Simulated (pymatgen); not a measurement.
# From powder lines to a crystal structure

Silicon, with a density of 2.33 g/cm³, gives this powder pattern with Co Kα₁ radiation (1.7890 Å). What is its structure?

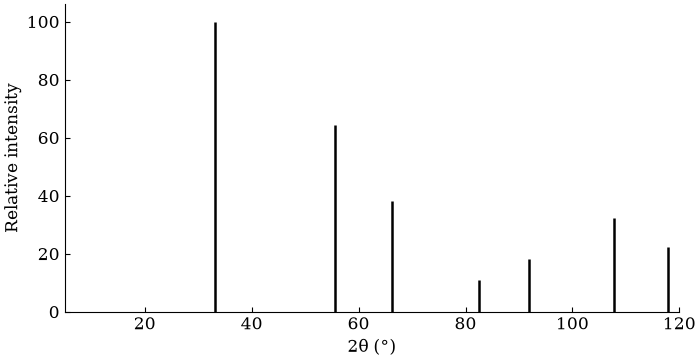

## Solution

1. With Co Kα₁ radiation (1.7890 Å) the first seven lines stand at 2θ = 33.17°, 55.57°, 66.27°, 82.49°, 91.85°, 107.69° and 117.83°. Their sin² θ stand to each other as 3, 8, 11, 16, 19, 24 and 27, sums of three squares. Only lines with all indices odd or all even occur, so the lattice is face-centred cubic, with a = 5.427 Å.
2. An atom weighs 28.1 g/mol. With the density of 2.33 g/cm³ the cell holds ρa³N_A/M = 8.00 of them, so eight.
3. Eight atoms are two on each point of the face-centred lattice. The line (200), which such a lattice allows, is missing: the second atom scatters in opposite phase there, as it does when it sits at a quarter of the diagonal.

Silicon has the diamond structure, space group Fd3̄m, a = 5.427 Å, with four neighbours at √3a/4 = 2.35 Å. (The pattern is a simulation.)

The crystal structure behind this run, an ordinary form of Si, was measured under non-ambient conditions.

Run time: 1.8 s on 1 thread of Arm Neoverse V1, shared host (pymatgen, X-ray powder pattern, Si).
